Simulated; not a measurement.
## BaS (Fm-3m): refractive index against wavelength

The refractive index of BaS (Fm-3m) below the direct gap (2.31 eV on the mesh) is read from one computed spectrum, n = √(Re ε).

The structure is cubic, space group Fm-3m (No. 225). The conventional cell has a = 6.388 Å, b = 6.388 Å, c = 6.388 Å, α = 90.00°, β = 90.00°, γ = 90.00°. Ba on site a has 6 S at 3.19 Å as nearest neighbours. S on site b has 6 Ba at 3.19 Å as nearest neighbours.

Method: PBE, independent particles, k-mesh 10×10×10 with interpolation inside its cells, Gaussian parameter 0.15 eV.

Launch of the response step: `dft run input.yaml --threads 4 --pin off --max-ram 8192MiB --backend cpu --events-out ev --progress --plain --runs-dir out`. The run took 6 s, on 4 threads of Arm Neoverse V2 (shared host).

```tsv
wavelength (nm)	photon energy E (eV)	n
3000	0.413	2.2915
2000	0.620	2.2992
1550	0.800	2.3086
1310	0.946	2.3184
1064	1.165	2.3372
850	1.459	?
```

In the single-oscillator model n² − 1 = E₀E_d/(E₀² − E²), so 1/(n² − 1) = E₀/E_d − E²/(E₀E_d) is linear in E².

Working, on the rows shown:

| x = E² (eV²) | y = 1/(n² − 1) |
| --- | --- |
| 0.170801 | 0.23524 |
| 0.384302 | 0.2333 |
| 0.639837 | 0.230966 |
| 0.895757 | 0.228573 |
| 1.35784 | 0.224089 |

Means: x̄ = 0.68971, ȳ = 0.23043. Σ(x − x̄)(y − ȳ) = -0.008019, Σ(x − x̄)² = 0.8539. Slope = -0.008019 / 0.8539 = -0.009391; intercept = ȳ − slope · x̄ = 0.23691. Turned back into n, the line misses the rows shown by at most 0.0003.

Task: Fill in the last column of the withheld row.

Result: At x = 2.1276 the line gives y = 0.21693, that is 2.3685. The run gave 2.3719, so the extrapolation is off by 0.0034, 4 % of the range in the table.

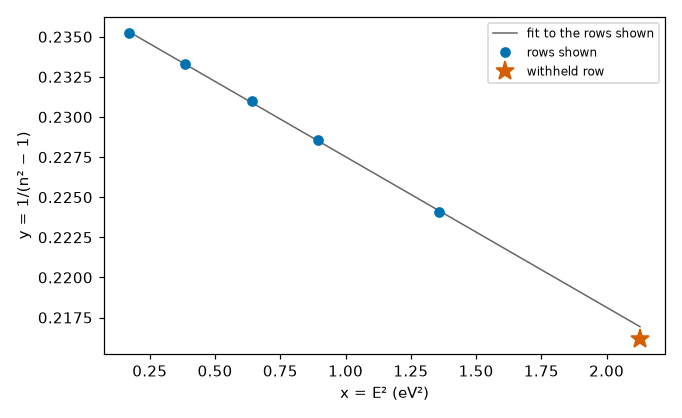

Refitted with all rows, the slope is -0.009743 and the intercept 0.23711. These give E₀ = √(intercept/−slope) = 4.93 eV and E_d = E₀/intercept = 20.8 eV; E₀ is 2.1 times the direct gap. The electronic limit at long wavelengths, without lattice vibrations, is n = √(1 + 1/intercept) = 2.284. Excitons are left out and so are local fields; PBE gaps are as a rule too small. Spin-orbit coupling is left out.

[Logs are printed without paths, hosts, clocks, repeated set-up lines and the standing remarks that a program may print on its own settings, such as how far it seeks lower states.]
